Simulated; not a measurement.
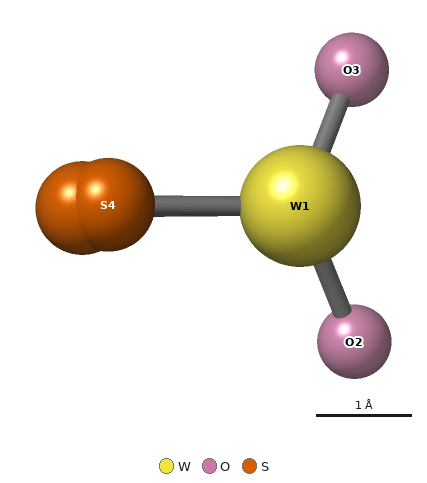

Fig. 1: The structure as given in the input (ball-and-stick view, seen at a tilt; atoms are numbered from 1 in the order of the input). Sticks mark near contacts.

WS2O2 (charge −2): single-point calculation

WS2O2, charge −2, computed with RKS BLYP-d4/def2-TZVPP.

Some settings of this run were made unusual or wrong on purpose. The geometry comes from this level: PBE-D4/def2-SVPD. Figures and captions count atoms from 1; the log counts them from 0 in places.

### Input file
```yaml
crystal:
  periodic: [false, false, false]
  atoms:
    - {symbol: W, position_ang: [0.072508, -0.000271, 0.050645]}
    - {symbol: O, position_ang: [0.113942, -0.016097, 1.825113]}
    - {symbol: O, position_ang: [1.752773, 0.007712, -0.521498]}
    - {symbol: S, position_ang: [-0.916344, -1.602811, -0.693883]}
    - {symbol: S, position_ang: [-0.966344, -1.902811, -0.693883]}
basis:
  gaussian: {orbitals: def2-TZVPP}
total_charge: -2
hamiltonian: {xc: {name: BLYP}, dispersion: d4}
scf: {omitted_lower_state_checks: [starts]}
output: {forces: true}
```

Command:
```bash
dft run in.yaml --threads 4 --pin off --events-out ev --progress --plain --max-ram 3916MiB
```

### Output
```
Functional definition: BLYP
  name "BLYP"
  cite "Becke, Phys. Rev. A 38, 3098 (1988) doi:10.1103/PhysRevA.38.3098"
  cite "Lee, Yang & Parr, Phys. Rev. B 37, 785 (1988) doi:10.1103/PhysRevB.37.785"
  parameter beta = 0.0042
  parameter a = 0.04918
  parameter b = 0.132
  parameter c = 0.2533
  parameter d = 0.349
  exchange = b88_x(beta = beta)
  correlation = lyp_c(a = a, b = b, c = c, d = d)
these checks for a lower state are left out or cut short: starts
1205 factors; their error is unknown
mean field evaluation 1: about -25099.7155 eV, gradient 3.5e2 eV
mean field evaluation 2: about -23403.1911 eV, gradient 5.5e2 eV
mean field evaluation 4: about -25174.3511 eV, gradient 2.1e2 eV
mean field evaluation 8: about -25266.8812 eV, gradient 6.5e1 eV
mean field evaluation 16: about -25275.3195 eV, gradient 1.3e-1 eV
a density is far from that of the atoms, so the factors are made again for it
1372 factors; integrals over basis functions are off by at most 9.9e-4 eV
mean field evaluation 32: about -25275.3000 eV, gradient 2.6e-2 eV
mean field -25275.30000875 eV, -928.8501431077 hartree, gradient 1.9e-5 eV, S^2 0.000000; 0 other end points of the search recorded, 0 dependent functions left out
the calculation of the forces begins
reference -25275.30028971 eV, -928.8501534330 hartree; 32, 32 occupied and 170, 170 virtual orbitals, 1372 factors
Total energy: -25275.87776709 eV, -928.8713753353 hartree
Atom 0 at     0.072508    -0.000271     0.050645 Å, force     4.725492     8.802761     3.011402 eV/Å
Atom 1 at     0.113942    -0.016097     1.825113 Å, force    -1.250117    -0.099985     1.000354 eV/Å
Atom 2 at     1.752773     0.007712    -0.521498 Å, force     0.430798     0.077790    -1.478200 eV/Å
Atom 3 at    -0.916344    -1.602811    -0.693883 Å, force  2632.170394 15757.154420     5.076304 eV/Å
Atom 4 at    -0.966344    -1.902811    -0.693883 Å, force -2636.076567 -15765.934985    -7.609860 eV/Å
Dipole moment:    -0.367086    -1.334983    -0.332026 e Å
Checks for a lower state left out: starts
```

### Outcome

- outcome: converged
- total energy: −25275.8778 eV
- mean-field energy: −25275.3003 eV
- dispersion energy: −0.5775 eV
- SCF solution under orbital rotations: stable
- largest force (length of the vector): 15984.795 eV/Å
- hardware: 4 threads of Arm Neoverse V1, 95 GiB of memory available, shared host
- wall time: 7 s (CPU time 21 s)
- peak memory: 0.41 GiB

This input holds a deliberate fault: two atoms are placed far too close. The run converged all the same; its numbers are those of the faulty input and shouldn't be used. A multiply charged ion in the gas phase: its levels are not those in solution or in a crystal.
